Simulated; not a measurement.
# C2H7NSi: single points with varied inputs

Aim: run C2H7NSi under a spread of inputs, and see what each costs and gives.

Computed with an electronic-structure code, Gaussian basis. Level: the settings change from run to run.

**1. The relaxed structure**

The geometry comes from an earlier relaxation with PBE0-D4 in a triple-zeta def2 set; it is a stationary point, not always the lowest conformer.

SMILES `C=C(N)[SiH3]`, 11 atoms, charge 0, spin multiplicity 1.

Atoms are counted from 1 here; the program's logs count them from 0.

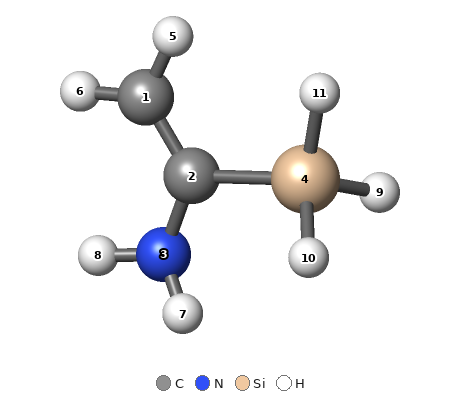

The structure; carbon grey, nitrogen blue, silicon light orange, hydrogen white; atoms are numbered from 1 in the order of the file.

**2. BHLYP/ANO-RCC-VTZP**

This run has multiplicity 3, a grid of angular degree 47.

in.yaml reads:

```yaml
crystal:
  periodic: [false, false, false]
  atoms:
    - {symbol: C, position_ang: [0.188038, 1.494285, 0.379695]}
    - {symbol: C, position_ang: [-0.074678, 0.182588, 0.314406]}
    - {symbol: N, position_ang: [-0.642115, -0.542634, 1.350755]}
    - {symbol: Si, position_ang: [0.201883, -0.726175, -1.300198]}
    - {symbol: H, position_ang: [0.567481, 2.028864, -0.480200]}
    - {symbol: H, position_ang: [0.016828, 2.071913, 1.285165]}
    - {symbol: H, position_ang: [-0.396999, -1.517624, 1.402730]}
    - {symbol: H, position_ang: [-0.636676, -0.095866, 2.255772]}
    - {symbol: H, position_ang: [-1.090532, -1.142517, -1.907228]}
    - {symbol: H, position_ang: [0.991012, -1.965415, -1.044806]}
    - {symbol: H, position_ang: [0.941060, 0.155681, -2.235592]}
basis:
  gaussian: {orbitals: ANO-RCC-VTZP, final_grid: {core_spheres: 20, valence_spheres: 16, degree: 47}}
magnetization: {spin_polarized: true, initial_magnetization: 2}
hamiltonian: {xc: {name: BHLYP}}
output: {forces: true}
```

Run with:

```console
> dft run in.yaml --threads 2 --pin off --events-out ev --progress --plain --max-ram 4352MiB
```

The log of the run (excerpt; [...] marks lines left out):

```text
Functional definition: BHLYP
  name "BHLYP"
  cite "Becke, J. Chem. Phys. 98, 1372 (1993) doi:10.1063/1.464304"
  cite "Becke, Phys. Rev. A 38, 3098 (1988) doi:10.1103/PhysRevA.38.3098"
  cite "Lee, Yang & Parr, Phys. Rev. B 37, 785 (1988) doi:10.1103/PhysRevB.37.785"
[...]
1584 factors; their error is unknown
[...]
mean field -11569.15943049 eV, -425.1587672127 hartree, gradient 6.8e-5 eV, S^2 2.011317; 0 other end points of the search recorded, 0 dependent functions left out
[...]
reference -11569.15966255 eV, -425.1587757408 hartree; 21, 19 occupied and 201, 203 virtual orbitals, 1584 factors
Total energy: -11569.15966255 eV, -425.1587757408 hartree
Relativity: scalar
Atom 0 at     0.188038     1.494285     0.379695 Å, force     0.983489     7.999366     1.504594 eV/Å
Atom 1 at    -0.074678     0.182588     0.314406 Å, force    -1.076482    -8.756508    -2.331728 eV/Å
Atom 2 at    -0.642115    -0.542634     1.350755 Å, force     0.629980     0.947436     0.323666 eV/Å
Atom 3 at     0.201883    -0.726175    -1.300198 Å, force    -0.183331     0.075180     0.870480 eV/Å
Atom 4 at     0.567481     2.028864    -0.480200 Å, force    -0.085468    -0.095027     0.420317 eV/Å
Atom 5 at     0.016828     2.071913     1.285165 Å, force     0.098132    -0.094484    -0.390732 eV/Å
Atom 6 at    -0.396999    -1.517624     1.402730 Å, force    -0.244037     0.217049    -0.026313 eV/Å
Atom 7 at    -0.636676    -0.095866     2.255772 Å, force    -0.041142    -0.175129    -0.192295 eV/Å
Atom 8 at    -1.090532    -1.142517    -1.907228 Å, force     0.172171    -0.048144    -0.155388 eV/Å
Atom 9 at     0.991012    -1.965415    -1.044806 Å, force    -0.137366     0.043579    -0.145718 eV/Å
Atom 10 at     0.941060     0.155681    -2.235592 Å, force    -0.115946    -0.113319     0.123117 eV/Å
Dipole moment:     0.019037    -0.032175     0.425074 e Å
```

It took 24 s on 2 threads of AMD EPYC 7B13, shared host; peak memory 0.92 GiB.

Largest force 9.125 eV/Å, dipole 2.05 D, ⟨S²⟩ 2.011.

**3. BLYP/def2-TZVPP**

Options: the search for lower states set to off.

Edit in.yaml of step 2 so:

```diff
@@ -15,5 +15,4 @@
 basis:
-  gaussian: {orbitals: ANO-RCC-VTZP, final_grid: {core_spheres: 20, valence_spheres: 16, degree: 47}}
-magnetization: {spin_polarized: true, initial_magnetization: 2}
-hamiltonian: {xc: {name: BHLYP}}
-output: {forces: true}
+  gaussian: {orbitals: def2-TZVPP}
+hamiltonian: {xc: {name: BLYP}}
+scf: {lower_state_search: off}
```

Same command.

The log of the run (excerpt; [...] marks lines left out):

```text
Functional definition: BLYP
  name "BLYP"
  cite "Becke, Phys. Rev. A 38, 3098 (1988) doi:10.1103/PhysRevA.38.3098"
  cite "Lee, Yang & Parr, Phys. Rev. B 37, 785 (1988) doi:10.1103/PhysRevB.37.785"
[...]
1216 factors; their error is unknown
[...]
mean field -11554.98175440 eV, -424.6377472263 hartree, gradient 4.7e-6 eV, S^2 0.000000; 0 other end points of the search recorded, 0 dependent functions left out
reference -11554.98211272 eV, -424.6377603944 hartree; 20, 20 occupied and 213, 213 virtual orbitals, 1216 factors
Total energy: -11554.98211272 eV, -424.6377603944 hartree
Checks for a lower state left out: stability, starts, cluster_reference, orbital_swaps, neighbouring_geometries, increment
```

Wall time 1.6 s (2 threads of AMD EPYC 7B13, shared host).

**4. SPW92/aug-pcseg-2**

Edit in.yaml of step 3 so:

```diff
@@ -15,4 +15,4 @@
 basis:
-  gaussian: {orbitals: def2-TZVPP}
-hamiltonian: {xc: {name: BLYP}}
-scf: {lower_state_search: off}
+  gaussian: {orbitals: aug-pcseg-2}
+hamiltonian: {xc: {name: SPW92}}
+output: {forces: true}
```

The command is unchanged.

The log of the run (excerpt; [...] marks lines left out):

```text
Functional definition: SPW92
  name "SPW92"
  cite "Dirac, Proc. Camb. Phil. Soc. 26, 376 (1930) doi:10.1017/S0305004100016108"
  cite "Slater, Phys. Rev. 81, 385 (1951) doi:10.1103/PhysRev.81.385"
  cite "Perdew & Wang, Phys. Rev. B 45, 13244 (1992) doi:10.1103/PhysRevB.45.13244"
[...]
1353 factors; their error is unknown
[...]
mean field -11492.35481942 eV, -422.3362498159 hartree, gradient 4.8e-5 eV, S^2 0.000000; 0 other end points of the search recorded, 0 dependent functions left out
[...]
reference -11492.35489153 eV, -422.3362524657 hartree; 20, 20 occupied and 329, 329 virtual orbitals, 1353 factors
Total energy: -11492.35489153 eV, -422.3362524657 hartree
Atom 0 at     0.188038     1.494285     0.379695 Å, force    -0.043221    -0.218601    -0.037206 eV/Å
Atom 1 at    -0.074678     0.182588     0.314406 Å, force    -0.156474    -0.295096     0.073920 eV/Å
Atom 2 at    -0.642115    -0.542634     1.350755 Å, force     0.173946     0.371436    -0.687390 eV/Å
Atom 3 at     0.201883    -0.726175    -1.300198 Å, force    -0.062443     0.154645     0.310891 eV/Å
Atom 4 at     0.567481     2.028864    -0.480200 Å, force     0.126490     0.152605    -0.282731 eV/Å
Atom 5 at     0.016828     2.071913     1.285165 Å, force    -0.061832     0.153889     0.288401 eV/Å
Atom 6 at    -0.396999    -1.517624     1.402730 Å, force     0.050994    -0.511365    -0.006233 eV/Å
Atom 7 at    -0.636676    -0.095866     2.255772 Å, force    -0.047519     0.257165     0.446702 eV/Å
Atom 8 at    -1.090532    -1.142517    -1.907228 Å, force    -0.139875    -0.048410    -0.059511 eV/Å
Atom 9 at     0.991012    -1.965415    -1.044806 Å, force     0.077858    -0.131090     0.033776 eV/Å
Atom 10 at     0.941060     0.155681    -2.235592 Å, force     0.082076     0.114823    -0.080618 eV/Å
Dipole moment:     0.055617    -0.132473     0.276513 e Å
```

Run time: 4.4 s. Hardware: 2 threads of AMD EPYC 7B13, shared host.

Largest force 0.800 eV/Å, dipole 1.50 D.

**5. B2PLYP/aug-pcseg-2**

Options: unrestricted orbitals, atoms shaken by 0.08 Å.

in.yaml reads:

```yaml
crystal:
  periodic: [false, false, false]
  atoms:
    - {symbol: C, position_ang: [0.223096, 1.437996, 0.252353]}
    - {symbol: C, position_ang: [-0.039787, 0.068657, 0.374929]}
    - {symbol: N, position_ang: [-0.620375, -0.564700, 1.338473]}
    - {symbol: Si, position_ang: [0.312295, -0.880565, -1.354813]}
    - {symbol: H, position_ang: [0.541349, 2.076269, -0.431055]}
    - {symbol: H, position_ang: [0.068118, 1.932541, 1.343241]}
    - {symbol: H, position_ang: [-0.318973, -1.519588, 1.458951]}
    - {symbol: H, position_ang: [-0.535726, -0.081331, 2.297962]}
    - {symbol: H, position_ang: [-1.017565, -1.004746, -1.929123]}
    - {symbol: H, position_ang: [0.962430, -1.914141, -0.917866]}
    - {symbol: H, position_ang: [0.892293, 0.272038, -2.231864]}
basis:
  gaussian: {orbitals: aug-pcseg-2}
magnetization: {spin_polarized: true, initial_magnetization: 0}
hamiltonian: {xc: {name: B2PLYP}}
```

The command is unchanged.

The log of the run (excerpt; [...] marks lines left out):

```text
Functional definition: B2PLYP
  name "B2PLYP"
  cite "Grimme, J. Chem. Phys. 124, 034108 (2006) doi:10.1063/1.2148954"
  cite "Becke, Phys. Rev. A 38, 3098 (1988) doi:10.1103/PhysRevA.38.3098"
  cite "Lee, Yang & Parr, Phys. Rev. B 37, 785 (1988) doi:10.1103/PhysRevB.37.785"
[...]
2105 factors; integrals over basis functions are off by at most 8.6e-4 eV
[...]
mean field -11542.19123396 eV, -424.1677042700 hartree, gradient 1.8e-6 eV, S^2 0.000000; 2 other end points of the search recorded, 0 dependent functions left out
8 core orbitals not correlated: weight in the atoms' cores, before any rotation towards them, 1.000 or more for the frozen orbitals, at most 0.000 for the correlated occupied ones
reference -11542.19144507 eV, -424.1677120279 hartree; 12, 12 occupied and 329, 329 virtual orbitals, 2105 factors
second order -22.53841307 eV of doubles, -0.00000000 eV of singles
Total energy: -11548.27681660 eV, -424.3913453068 hartree
```

It took 47 s on 2 threads of AMD EPYC 7B13, shared host; peak memory 2 GiB.

⟨S²⟩ 0.000.

**6. SVWN5/x2c-TZVPPall**

This run has coordinates scaled by 1.12, density fitting with cc-pVTZ-jkfit.

in.yaml reads:

```yaml
crystal:
  periodic: [false, false, false]
  atoms:
    - {symbol: C, position_ang: [0.210602, 1.673599, 0.425258]}
    - {symbol: C, position_ang: [-0.083639, 0.204499, 0.352134]}
    - {symbol: N, position_ang: [-0.719169, -0.607750, 1.512846]}
    - {symbol: Si, position_ang: [0.226109, -0.813316, -1.456222]}
    - {symbol: H, position_ang: [0.635578, 2.272328, -0.537824]}
    - {symbol: H, position_ang: [0.018847, 2.320542, 1.439385]}
    - {symbol: H, position_ang: [-0.444638, -1.699739, 1.571057]}
    - {symbol: H, position_ang: [-0.713077, -0.107370, 2.526465]}
    - {symbol: H, position_ang: [-1.221396, -1.279619, -2.136095]}
    - {symbol: H, position_ang: [1.109933, -2.201265, -1.170183]}
    - {symbol: H, position_ang: [1.053987, 0.174363, -2.503863]}
basis:
  gaussian: {orbitals: x2c-TZVPPall, fitting: {mean_field: cc-pVTZ-jkfit}}
hamiltonian: {xc: {name: SVWN5}}
output: {forces: true}
```

Launched as before.

The log of the run (excerpt; [...] marks lines left out):

```text
Functional definition: SVWN5
  name "SVWN5"
  cite "Dirac, Proc. Camb. Phil. Soc. 26, 376 (1930) doi:10.1017/S0305004100016108"
  cite "Slater, Phys. Rev. 81, 385 (1951) doi:10.1103/PhysRev.81.385"
  cite "Vosko, Wilk & Nusair, Can. J. Phys. 58, 1200 (1980) doi:10.1139/p80-159"
[...]
568 factors; integrals over basis functions are off by at most 9.9e-1 eV
[...]
mean field -11507.37081817 eV, -422.8880775918 hartree, gradient 2.6e-5 eV, S^2 0.000000; 0 other end points of the search recorded, 0 dependent functions left out
[...]
reference -11507.37085935 eV, -422.8880791050 hartree; 20, 20 occupied and 213, 213 virtual orbitals, 568 factors
Total energy: -11507.37085935 eV, -422.8880791050 hartree
Relativity: scalar
Atom 0 at     0.210602     1.673599     0.425258 Å, force    -0.669705    -2.916836    -0.016193 eV/Å
Atom 1 at    -0.083639     0.204499     0.352134 Å, force     0.070004     2.159523     1.364200 eV/Å
Atom 2 at    -0.719169    -0.607750     1.512846 Å, force     1.962202     0.714608    -0.464733 eV/Å
Atom 3 at     0.226109    -0.813316    -1.456222 Å, force    -0.151510     0.216765     0.688537 eV/Å
Atom 4 at     0.635578     2.272328    -0.537824 Å, force    -1.092181    -1.617411     2.246703 eV/Å
Atom 5 at     0.018847     2.320542     1.439385 Å, force     0.446536    -1.660828    -2.381531 eV/Å
Atom 6 at    -0.444638    -1.699739     1.571057 Å, force    -0.504331     3.362622    -0.255553 eV/Å
Atom 7 at    -0.713077    -0.107370     2.526465 Å, force     0.264778    -1.396374    -3.059594 eV/Å
Atom 8 at    -1.221396    -1.279619    -2.136095 Å, force     1.753949     0.597639     0.847577 eV/Å
Atom 9 at     1.109933    -2.201265    -1.170183 Å, force    -1.058929     1.698964    -0.313633 eV/Å
Atom 10 at     1.053987     0.174363    -2.503863 Å, force    -1.020814    -1.158671     1.344222 eV/Å
Dipole moment:     0.078606    -0.141901     0.224801 e Å
```

Wall time 1.8 s (2 threads of AMD EPYC 7B13, shared host).

Largest force 3.410 eV/Å, dipole 1.33 D.

**7. revPBE0/cc-pVDZ**

This run has atoms shaken by 0.08 Å, a point charge of 0.50 e beside it, D3(BJ) dispersion.

in.yaml reads:

```yaml
crystal:
  periodic: [false, false, false]
  atoms:
    - {symbol: C, position_ang: [0.164180, 1.506278, 0.318490]}
    - {symbol: C, position_ang: [-0.138692, 0.252725, 0.289961]}
    - {symbol: N, position_ang: [-0.666046, -0.429826, 1.375920]}
    - {symbol: Si, position_ang: [0.167359, -0.849568, -1.208017]}
    - {symbol: H, position_ang: [0.624124, 2.089141, -0.613538]}
    - {symbol: H, position_ang: [0.041171, 2.236731, 1.209530]}
    - {symbol: H, position_ang: [-0.330462, -1.550979, 1.312244]}
    - {symbol: H, position_ang: [-0.562344, -0.129416, 2.317205]}
    - {symbol: H, position_ang: [-1.012360, -1.123178, -1.839131]}
    - {symbol: H, position_ang: [1.003047, -1.939089, -0.895010]}
    - {symbol: H, position_ang: [0.939629, 0.159174, -2.372254]}
basis:
  gaussian: {orbitals: cc-pVDZ, point_charges: [{charge: 0.50, position_ang: [3.966, 0.608, 0.954]}]}
hamiltonian: {xc: {name: revPBE0}, dispersion: d3bj}
output: {forces: true}
```

Same command.

The log of the run (excerpt; [...] marks lines left out):

```text
Functional definition: revPBE0
  name "revPBE0"
  cite "Zhang & Yang, Phys. Rev. Lett. 80, 890 (1998) doi:10.1103/PhysRevLett.80.890"
  cite "Adamo & Barone, J. Chem. Phys. 110, 6158 (1999) doi:10.1063/1.478522"
  cite "Perdew, Burke & Ernzerhof, Phys. Rev. Lett. 77, 3865 (1996) doi:10.1103/PhysRevLett.77.3865"
[...]
886 factors; integrals over basis functions are off by at most 1.2e-3 eV
[...]
mean field -11550.51761759 eV, -424.4736932246 hartree, gradient 2.8e-5 eV, S^2 0.000000; 0 other end points of the search recorded, 0 dependent functions left out
[...]
reference -11550.51765235 eV, -424.4736945017 hartree; 20, 20 occupied and 75, 75 virtual orbitals, 886 factors
Total energy: -11551.01249732 eV, -424.4918797192 hartree
Atom 0 at     0.164180     1.506278     0.318490 Å, force     2.134665     6.738070    -1.010724 eV/Å
Atom 1 at    -0.138692     0.252725     0.289961 Å, force    -0.123325    -3.058525     0.693757 eV/Å
Atom 2 at    -0.666046    -0.429826     1.375920 Å, force     0.474003    -5.775260    -1.313724 eV/Å
Atom 3 at     0.167359    -0.849568    -1.208017 Å, force     2.292755     4.324469    -1.517958 eV/Å
Atom 4 at     0.624124     2.089141    -0.613538 Å, force    -1.170181    -1.494314     1.843355 eV/Å
Atom 5 at     0.041171     2.236731     1.209530 Å, force    -0.008661    -1.448566    -1.134912 eV/Å
Atom 6 at    -0.330462    -1.550979     1.312244 Å, force    -1.413344     4.024453     0.636778 eV/Å
Atom 7 at    -0.562344    -0.129416     2.317205 Å, force     0.331577     0.798688     0.849764 eV/Å
Atom 8 at    -1.012360    -1.123178    -1.839131 Å, force    -2.627065    -1.100309    -1.204452 eV/Å
Atom 9 at     1.003047    -1.939089    -0.895010 Å, force     0.979191    -1.572587     0.517400 eV/Å
Atom 10 at     0.939629     0.159174    -2.372254 Å, force    -0.807416    -1.464796     1.672205 eV/Å
Dipole moment:    -0.045204    -0.324869     0.288228 e Å
```

Run time: 1.7 s. Hardware: 2 threads of AMD EPYC 7B13, shared host.

Largest force 7.140 eV/Å, dipole 2.10 D.

**8. CCSD/aug-cc-pVDZ**

Options: correlated electrons set to outside_noble_gas.

in.yaml reads:

```yaml
crystal:
  periodic: [false, false, false]
  atoms:
    - {symbol: C, position_ang: [0.188038, 1.494285, 0.379695]}
    - {symbol: C, position_ang: [-0.074678, 0.182588, 0.314406]}
    - {symbol: N, position_ang: [-0.642115, -0.542634, 1.350755]}
    - {symbol: Si, position_ang: [0.201883, -0.726175, -1.300198]}
    - {symbol: H, position_ang: [0.567481, 2.028864, -0.480200]}
    - {symbol: H, position_ang: [0.016828, 2.071913, 1.285165]}
    - {symbol: H, position_ang: [-0.396999, -1.517624, 1.402730]}
    - {symbol: H, position_ang: [-0.636676, -0.095866, 2.255772]}
    - {symbol: H, position_ang: [-1.090532, -1.142517, -1.907228]}
    - {symbol: H, position_ang: [0.991012, -1.965415, -1.044806]}
    - {symbol: H, position_ang: [0.941060, 0.155681, -2.235592]}
basis:
  gaussian: {orbitals: aug-cc-pVDZ}
hamiltonian: {xc: {name: HF}}
correlation: {method: ccsd, electrons: outside_noble_gas}
```

Same command.

The log of the run (excerpt; [...] marks lines left out):

```text
Functional definition: HF
  name "HF"
  cite "Fock, Z. Phys. 61, 126 (1930) doi:10.1007/BF01340294"
  parent pbe
[...]
1571 factors; integrals over basis functions are off by at most 6.4e-4 eV
[...]
mean field -11515.31077717 eV, -423.1798657032 hartree, gradient 9.3e-6 eV, S^2 0.000000; 0 other end points of the search recorded, 0 dependent functions left out
8 core orbitals not correlated: weight in the atoms' cores, before any rotation towards them, 1.000 or more for the frozen orbitals, at most 0.000 for the correlated occupied ones
reference -11515.31077717 eV, -423.1798657032 hartree; 12, 12 occupied and 139, 139 virtual orbitals, 1571 factors
second order -15.50528886 eV of doubles, -0.00000000 eV of singles
cycle   1  -16.30806860 eV  change   -8.0e-1 eV  update   9.6e-2
[...]
cycle   9  -16.88925407 eV  change   -8.3e-6 eV  update   2.1e-5
Total energy: -11532.20003124 eV, -423.8005343423 hartree
```

Run time: 13 s. Hardware: 2 threads of AMD EPYC 7B13, shared host; peak memory 1.4 GiB.

T1 0.012.

**9. SVWN5/6-31++G****

Edit in.yaml of step 8 so:

```diff
@@ -15,4 +15,4 @@
 basis:
-  gaussian: {orbitals: aug-cc-pVDZ}
-hamiltonian: {xc: {name: HF}}
-correlation: {method: ccsd, electrons: outside_noble_gas}
+  gaussian: {orbitals: "6-31++G**"}
+hamiltonian: {xc: {name: SVWN5}}
+output: {forces: true}
```

Launched as before.

The log of the run (excerpt; [...] marks lines left out):

```text
Functional definition: SVWN5
  name "SVWN5"
  cite "Dirac, Proc. Camb. Phil. Soc. 26, 376 (1930) doi:10.1017/S0305004100016108"
  cite "Slater, Phys. Rev. 81, 385 (1951) doi:10.1103/PhysRev.81.385"
  cite "Vosko, Wilk & Nusair, Can. J. Phys. 58, 1200 (1980) doi:10.1139/p80-159"
[...]
1255 factors; their error is unknown
[...]
mean field -11490.37746494 eV, -422.2635833788 hartree, gradient 1.2e-5 eV, S^2 0.000000; 0 other end points of the search recorded, 0 dependent functions left out
[...]
reference -11490.37754855 eV, -422.2635864517 hartree; 20, 20 occupied and 102, 102 virtual orbitals, 1255 factors
Total energy: -11490.37754855 eV, -422.2635864517 hartree
Atom 0 at     0.188038     1.494285     0.379695 Å, force     0.032826     0.157301     0.008969 eV/Å
Atom 1 at    -0.074678     0.182588     0.314406 Å, force    -0.160777    -0.571315    -0.020247 eV/Å
Atom 2 at    -0.642115    -0.542634     1.350755 Å, force     0.050639     0.319695    -0.653763 eV/Å
Atom 3 at     0.201883    -0.726175    -1.300198 Å, force    -0.078504     0.084667     0.242216 eV/Å
Atom 4 at     0.567481     2.028864    -0.480200 Å, force     0.165934     0.237097    -0.362688 eV/Å
Atom 5 at     0.016828     2.071913     1.285165 Å, force    -0.074352     0.234454     0.375000 eV/Å
Atom 6 at    -0.396999    -1.517624     1.402730 Å, force     0.081378    -0.661009     0.028551 eV/Å
Atom 7 at    -0.636676    -0.095866     2.255772 Å, force    -0.061001     0.310943     0.580541 eV/Å
Atom 8 at    -1.090532    -1.142517    -1.907228 Å, force    -0.205096    -0.074211    -0.103571 eV/Å
Atom 9 at     0.991012    -1.965415    -1.044806 Å, force     0.124763    -0.198119     0.038195 eV/Å
Atom 10 at     0.941060     0.155681    -2.235592 Å, force     0.124188     0.160498    -0.133203 eV/Å
Dipole moment:     0.074201    -0.146199     0.264996 e Å
```

Wall time 1.2 s (2 threads of AMD EPYC 7B13, shared host).

Largest force 0.730 eV/Å, dipole 1.50 D.

**10. The runs in one table**

```csv
level,charge,multiplicity,geometry,functions,energy (eV),time
BHLYP/ANO-RCC-VTZP,0,3,relaxed,222,-11569.160,24 s
BLYP/def2-TZVPP,0,1,relaxed,233,-11554.982,1.6 s
SPW92/aug-pcseg-2,0,1,relaxed,349,-11492.355,4.4 s
B2PLYP/aug-pcseg-2,0,1,shaken,349,-11548.277,47 s
SVWN5/x2c-TZVPPall,0,1,scaled,233,-11507.371,1.8 s
revPBE0/cc-pVDZ,0,1,"shaken, point charge",95,-11551.012,1.7 s
CCSD/aug-cc-pVDZ,0,1,relaxed,159,-11532.200,13 s
SVWN5/6-31++G**,0,1,relaxed,122,-11490.378,1.2 s
```

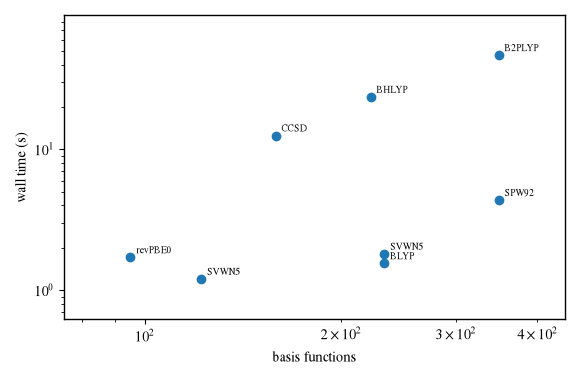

Wall time against the number of basis functions (shared host).

**11. What came out**

| quantity | value |
| --- | --- |
| runs | 8 |
| quickest | SVWN5/6-31++G**, 1.2 s |
| slowest | B2PLYP/aug-pcseg-2, 47 s |
| spread of total energies, same state and geometry | 64.6 eV |
| dipole, same state and geometry | 1.50 to 1.50 D |

What this shows: Run time spans a factor of 39, from SVWN5/6-31++G** to B2PLYP/aug-pcseg-2. The jobs differ in tasks and options as well as level. Total energies at one charge and spin differ by 65 eV between levels, so only differences within one level mean anything. At the PBE0-D4/def2-TZVP geometry and in the same state, runs without warnings or point charges leave forces up to 0.80 eV/Å (SPW92/aug-pcseg-2), against 3.4 eV/Å where the atoms were moved.
